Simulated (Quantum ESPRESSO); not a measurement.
## CoPtO2: single-point calculation

System: CoPtO2 (R-3m, 4 atoms in the cell).
Method: Kohn-Sham DFT of a periodic cell, PBE, SSSP 1.3 efficiency PBE, spin-polarised (Quantum ESPRESSO 7.5).

The structure derives from a Materials Project entry. The volume is scaled by 0.96.

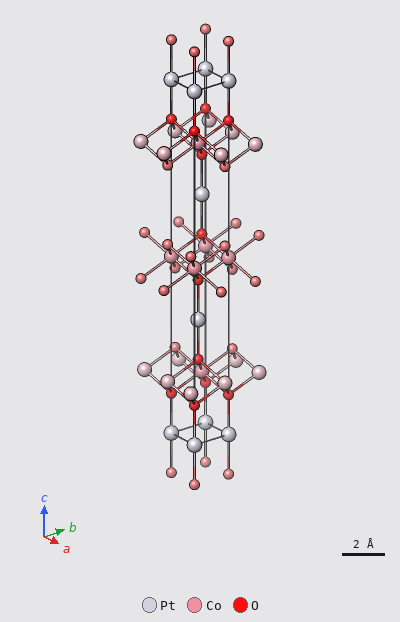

Figure 1. The structure (ball-and-stick view of the cell 3 times as large as that of the calculation, set on its symmetry axes, seen slightly off an axis; neighbours outside the cell are drawn fainter). An atom can appear more than once, as a periodic image. Near neighbours in the periodic cell (some may lie outside the picture): Pt has 2 O at 1.97 Å; Co has 6 O at 1.87 Å; O has 3 Co at 1.87 Å and 1 Pt at 1.97 Å.

**Key numbers**

```tsv
quantity	value
outcome	converged
space group (tolerance 0.01 Å)	R-3m (166)
electrons treated	45
free energy	−8060.9976 eV
Fermi energy	17.317 eV
gap on the k-point mesh	none (metallic)
net moment of the cell	0.00 μB
integrated absolute moment	0.00 μB
pressure	17.55 GPa
hardware	2 threads of Arm Neoverse V2, 24 GiB of memory available, shared host
wall time	9.5 min (CPU time 19 min)
peak memory	0.74 GiB
```

Notes on the run: negative rho. Spin–orbit coupling is left out, which matters for Pt. The cell is under a pressure of 17.6 GPa at this level, so it is not at its equilibrium volume.

**The input**
```
&CONTROL
  calculation = 'scf'
  prefix = 'pwscf'
  outdir = './tmp'
  pseudo_dir = './pseudo'
  tstress = .true.
  disk_io = 'nowf'
/
&SYSTEM
  ibrav = 0
  nat = 4
  ntyp = 3
  ecutwfc = 55
  ecutrho = 440
  nbnd = 34
  occupations = 'smearing'
  smearing = 'fd'
  degauss = 0.00367493
  nspin = 2
  starting_magnetization(1) = 0
  starting_magnetization(2) = 0.1176
  starting_magnetization(3) = 0
/
&ELECTRONS
  conv_thr = 8d-10
  electron_maxstep = 120
  mixing_beta = 0.3
/
ATOMIC_SPECIES
Pt   195.0840 pt_pbe_v1.4.uspp.F.UPF
Co    58.9332 Co_pbe_v1.2.uspp.F.UPF
O     15.9990 O.pbe-n-kjpaw_psl.0.1.UPF
CELL_PARAMETERS angstrom
   1.3931828489    0.8043544928    5.8591172543
  -1.3931828489    0.8043544928    5.8591172543
   0.0000000000   -1.6087089856    5.8591172543
ATOMIC_POSITIONS crystal
Pt     0.0000000000    0.0000000000    0.0000000000
Co     0.5000000000    0.5000000000    0.5000000000
O      0.1122440300    0.1122440300    0.1122440300
O      0.8877559700    0.8877559700    0.8877559700
K_POINTS automatic
11 11 11 0 0 0
```

Launched with:
```bash
OMP_NUM_THREADS=1 mpirun -n 2 pw.x -nk 2 -in pw.in > pw.out
```

**Log**
```
This program is part of the open-source Quantum ESPRESSO suite
     for quantum simulation of materials; please cite
         "P. Giannozzi et al., J. Phys.:Condens. Matter 21 395502 (2009);
         "P. Giannozzi et al., J. Phys.:Condens. Matter 29 465901 (2017);
         "P. Giannozzi et al., J. Chem. Phys. 152 154105 (2020);
          URL
     in publications or presentations arising from this work. More details at

     file O.pbe-n-kjpaw_psl.0.1.UPF: wavefunction(s)  2P renormalized
     Message from routine setup:
     using ibrav=0 with symmetry is DISCOURAGED, use correct ibrav instead

     K-points division:     npool     =       2
     Subspace diagonalization in iterative solution of the eigenvalue problem:
     a serial algorithm will be used

     G-vector sticks info
     --------------------
     sticks:   dense  smooth     PW     G-vecs:    dense   smooth      PW
     Sum        2063    1033    349                41461    14705    2923

     Using Slab Decomposition

     bravais-lattice index     =            0
     lattice parameter (alat)  =      11.4819  a.u.
     unit-cell volume          =     265.8494 (a.u.)^3
     number of atoms/cell      =            4
     number of atomic types    =            3
     number of electrons       =        45.00
     number of Kohn-Sham states=           34
     kinetic-energy cutoff     =      55.0000  Ry
     charge density cutoff     =     440.0000  Ry
     scf convergence threshold =      8.0E-10
     mixing beta               =       0.3000
     number of iterations used =            8  plain     mixing
     Exchange-correlation= SLA  PW   PBX  PBC
                           (   1   4   3   4   0   0   0)

     celldm(1)=  11.481886  celldm(2)=   0.000000  celldm(3)=   0.000000
     celldm(4)=   0.000000  celldm(5)=   0.000000  celldm(6)=   0.000000

     crystal axes: (cart. coord. in units of alat)
               a(1) = (   0.229295   0.132383   0.964313 )
               a(2) = (  -0.229295   0.132383   0.964313 )
               a(3) = (   0.000000  -0.264767   0.964313 )

     reciprocal axes: (cart. coord. in units 2 pi/alat)
               b(1) = (  2.180601  1.258971  0.345669 )
               b(2) = ( -2.180601  1.258971  0.345669 )
               b(3) = (  0.000000 -2.517941  0.345669 )

     PseudoPot. # 1 for Pt read from file:
     pt_pbe_v1.4.uspp.F.UPF
     Pseudo is Ultrasoft + core correction, Zval = 16.0
     Generated by new atomic code, or converted to UPF format
     Using radial grid of  985 points,  6 beta functions with:
                l(1) =   0
                l(2) =   0
                l(3) =   1
                l(4) =   1
                l(5) =   2
                l(6) =   2
     Q(r) pseudized with  8 coefficients,  rinner =    1.300   1.300   1.300
                                                       1.300   1.300

     PseudoPot. # 2 for Co read from file:
     Co_pbe_v1.2.uspp.F.UPF
     Pseudo is Ultrasoft + core correction, Zval = 17.0
     Generated by new atomic code, or converted to UPF format
     Using radial grid of  863 points,  6 beta functions with:
                l(1) =   0
                l(2) =   0
                l(3) =   1
                l(4) =   1
                l(5) =   2
                l(6) =   2
     Q(r) pseudized with  8 coefficients,  rinner =    1.200   1.200   1.200
                                                       1.200   1.200

     PseudoPot. # 3 for O  read from file:
     O.pbe-n-kjpaw_psl.0.1.UPF
     Pseudo is Projector augmented-wave + core cor, Zval =  6.0
     Generated using "atomic" code by A. Dal Corso  v.5.0.99 svn rev. 10869
     Shape of augmentation charge: BESSEL
     Using radial grid of 1095 points,  4 beta functions with:
                l(1) =   0
                l(2) =   0
                l(3) =   1
                l(4) =   1
     Q(r) pseudized with 0 coefficients

     atomic species   valence    mass     pseudopotential
     Pt               16.00   195.08400     Pt( 1.00)
     Co               17.00    58.93320     Co( 1.00)
     O                 6.00    15.99900     O ( 1.00)

     Starting magnetic structure
     atomic species   magnetization
     Pt              0.000
     Co              0.118
     O               0.000

     12 Sym. Ops., with inversion, found

   Cartesian axes

     site n.     atom                  positions (alat units)
         1        Pt     tau(   1) = (   0.0000000   0.0000000   0.0000000  )
         2        Co     tau(   2) = (   0.0000000   0.0000000   1.4464688  )
         3        O      tau(   3) = (  -0.0000000  -0.0000000   0.3247150  )
         4        O      tau(   4) = (  -0.0000000   0.0000000   2.5682226  )

     number of k points=   146  Fermi-Dirac smearing, width (Ry)=  0.0037

     Number of k-points >= 100: set verbosity='high' to print them.

     Dense  grid:    41461 G-vectors     FFT dimensions: (  80,  80,  80)

     Smooth grid:    14705 G-vectors     FFT dimensions: (  60,  60,  60)

     Check: negative core charge=   -0.000013
     Generating pointlists ...
     new r_m :   0.1339 (alat units)  1.5379 (a.u.) for type    1
     new r_m :   0.1271 (alat units)  1.4590 (a.u.) for type    2
     new r_m :   0.1271 (alat units)  1.4590 (a.u.) for type    3

     Initial potential from superposition of free atoms

     starting charge      43.5000, renormalised to      45.0000

     negative rho (up, down):  9.503E-02 9.504E-02
     Starting wfcs are   33 randomized atomic wfcs +    1 random wfcs
     Checking if some PAW data can be deallocated...

     Self-consistent Calculation

     iteration #  1     ecut=    55.00 Ry     beta= 0.30
     Davidson diagonalization with overlap
     ethr =  1.00E-02,  avg # of iterations =  5.0

     negative rho (up, down):  8.979E-02 9.003E-02

     total energy              =    -591.24233999 Ry
     estimated scf accuracy    <       5.24917499 Ry

     total magnetization       =     0.92 Bohr mag/cell
     absolute magnetization    =     1.26 Bohr mag/cell

     iteration #  2     ecut=    55.00 Ry     beta= 0.30
     Davidson diagonalization with overlap
     ethr =  1.00E-02,  avg # of iterations =  2.1

     negative rho (up, down):  9.000E-02 9.021E-02

     total energy              =    -592.18039129 Ry
     estimated scf accuracy    <       1.11494789 Ry

     total magnetization       =     0.82 Bohr mag/cell
     absolute magnetization    =     1.03 Bohr mag/cell

     iteration #  3     ecut=    55.00 Ry     beta= 0.30
     Davidson diagonalization with overlap
     ethr =  2.48E-03,  avg # of iterations =  1.7

     negative rho (up, down):  8.942E-02 8.967E-02

     total energy              =    -592.11376638 Ry
     estimated scf accuracy    <       5.12657351 Ry

     total magnetization       =     0.90 Bohr mag/cell
     absolute magnetization    =     1.24 Bohr mag/cell

     iteration #  4     ecut=    55.00 Ry     beta= 0.30
     Davidson diagonalization with overlap
     ethr =  2.48E-03,  avg # of iterations =  1.0

     negative rho (up, down):  8.869E-02 8.906E-02

     total energy              =    -592.45083581 Ry
     estimated scf accuracy    <       0.13458142 Ry

     total magnetization       =     0.18 Bohr mag/cell
     absolute magnetization    =     0.63 Bohr mag/cell

     iteration #  5     ecut=    55.00 Ry     beta= 0.30
     Davidson diagonalization with overlap
     ethr =  2.99E-04,  avg # of iterations =  1.3

     negative rho (up, down):  8.758E-02 8.818E-02

     total energy              =    -592.46485184 Ry
     estimated scf accuracy    <       0.06086328 Ry

     total magnetization       =     0.03 Bohr mag/cell
     absolute magnetization    =     0.47 Bohr mag/cell

     iteration #  6     ecut=    55.00 Ry     beta= 0.30
     Davidson diagonalization with overlap
     ethr =  1.35E-04,  avg # of iterations =  1.2

     negative rho (up, down):  8.781E-02 8.824E-02

     total energy              =    -592.46956203 Ry
     estimated scf accuracy    <       0.00942393 Ry

     total magnetization       =     0.00 Bohr mag/cell
     absolute magnetization    =     0.13 Bohr mag/cell

     iteration #  7     ecut=    55.00 Ry     beta= 0.30
     Davidson diagonalization with overlap
     ethr =  2.09E-05,  avg # of iterations =  2.3

     negative rho (up, down):  8.781E-02 8.813E-02

     total energy              =    -592.47201580 Ry
     estimated scf accuracy    <       0.00185916 Ry

     total magnetization       =     0.00 Bohr mag/cell
     absolute magnetization    =     0.14 Bohr mag/cell

     iteration #  8     ecut=    55.00 Ry     beta= 0.30
     Davidson diagonalization with overlap
     ethr =  4.13E-06,  avg # of iterations =  2.1

     negative rho (up, down):  8.793E-02 8.805E-02

     total energy              =    -592.47228792 Ry
     estimated scf accuracy    <       0.00035284 Ry

     total magnetization       =    -0.00 Bohr mag/cell
     absolute magnetization    =     0.07 Bohr mag/cell

     iteration #  9     ecut=    55.00 Ry     beta= 0.30
     Davidson diagonalization with overlap
     ethr =  7.84E-07,  avg # of iterations =  1.8

     negative rho (up, down):  8.799E-02 8.803E-02

     total energy              =    -592.47238289 Ry
     estimated scf accuracy    <       0.00002284 Ry

     total magnetization       =    -0.00 Bohr mag/cell
     absolute magnetization    =     0.02 Bohr mag/cell

     iteration # 10     ecut=    55.00 Ry     beta= 0.30
     Davidson diagonalization with overlap
     ethr =  5.08E-08,  avg # of iterations =  2.0

     negative rho (up, down):  8.800E-02 8.802E-02

     total energy              =    -592.47239154 Ry
     estimated scf accuracy    <       0.00001546 Ry

     total magnetization       =    -0.00 Bohr mag/cell
     absolute magnetization    =     0.01 Bohr mag/cell

     iteration # 11     ecut=    55.00 Ry     beta= 0.30
     Davidson diagonalization with overlap
     ethr =  3.44E-08,  avg # of iterations =  1.2

     negative rho (up, down):  8.801E-02 8.801E-02

     total energy              =    -592.47239479 Ry
     estimated scf accuracy    <       0.00000259 Ry

     total magnetization       =    -0.00 Bohr mag/cell
     absolute magnetization    =     0.00 Bohr mag/cell

     iteration # 12     ecut=    55.00 Ry     beta= 0.30
     Davidson diagonalization with overlap
     ethr =  5.75E-09,  avg # of iterations =  1.4

     negative rho (up, down):  8.801E-02 8.801E-02

     total energy              =    -592.47239510 Ry
     estimated scf accuracy    <       0.00000007 Ry

     total magnetization       =    -0.00 Bohr mag/cell
     absolute magnetization    =     0.00 Bohr mag/cell

     iteration # 13     ecut=    55.00 Ry     beta= 0.30
     Davidson diagonalization with overlap
     ethr =  1.66E-10,  avg # of iterations =  2.7

     negative rho (up, down):  8.801E-02 8.801E-02

     total energy              =    -592.47239516 Ry
     estimated scf accuracy    <       0.00000003 Ry

     total magnetization       =    -0.00 Bohr mag/cell
     absolute magnetization    =     0.00 Bohr mag/cell

     iteration # 14     ecut=    55.00 Ry     beta= 0.30
     Davidson diagonalization with overlap
     ethr =  6.15E-11,  avg # of iterations =  2.0

     negative rho (up, down):  8.801E-02 8.801E-02

     total energy              =    -592.47239520 Ry
     estimated scf accuracy    <          2.4E-09 Ry

     total magnetization       =    -0.00 Bohr mag/cell
     absolute magnetization    =     0.00 Bohr mag/cell

     iteration # 15     ecut=    55.00 Ry     beta= 0.30
     Davidson diagonalization with overlap
     ethr =  5.32E-12,  avg # of iterations =  2.1

     negative rho (up, down):  8.801E-02 8.801E-02

     Magnetic moment per site  (integrated on atomic sphere of radius R)
     atom   1 (R=0.134)  charge= 10.7473  magn=  0.0000
     atom   2 (R=0.127)  charge= 14.0508  magn= -0.0000
     atom   3 (R=0.127)  charge=  5.2420  magn= -0.0000
     atom   4 (R=0.127)  charge=  5.2420  magn= -0.0000

     End of self-consistent calculation

     Number of k-points >= 100: set verbosity='high' to print the bands.

     the Fermi energy is    17.3166 ev

!    total energy              =    -592.47239521 Ry
     estimated scf accuracy    <          4.5E-10 Ry
     smearing contrib. (-TS)   =      -0.00016854 Ry
     internal energy E=F+TS    =    -592.47222666 Ry

     The total energy is F=E-TS. E is the sum of the following terms:
     one-electron contribution =    -243.38521505 Ry
     hartree contribution      =     154.83094868 Ry
     xc contribution           =    -104.55352115 Ry
     ewald contribution        =    -380.34057728 Ry
     one-center paw contrib.   =     -19.02386186 Ry

     total magnetization       =    -0.00 Bohr mag/cell
     absolute magnetization    =     0.00 Bohr mag/cell

     convergence has been achieved in  15 iterations

     Computing stress (Cartesian axis) and pressure

     negative rho (up, down):  8.801E-02 8.801E-02
          total   stress  (Ry/bohr**3)                   (kbar)     P=      175.51
   0.00113380   0.00000000  -0.00000000          166.79        0.00       -0.00
   0.00000000   0.00113380   0.00000000            0.00      166.79        0.00
   0.00000000   0.00000000   0.00131174            0.00        0.00      192.96

=------------------------------------------------------------------------------=
   JOB DONE.
=------------------------------------------------------------------------------=
```

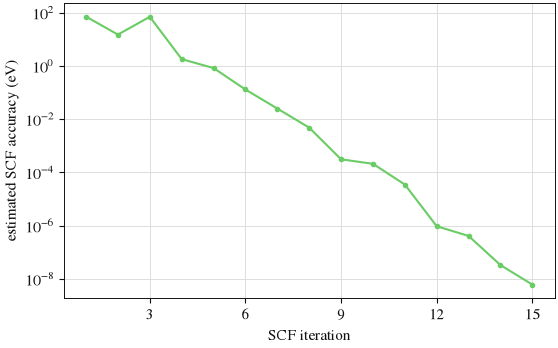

Figure 2. Convergence of the self-consistent field: estimated SCF accuracy against the iteration. The field takes 15 iterations in all.
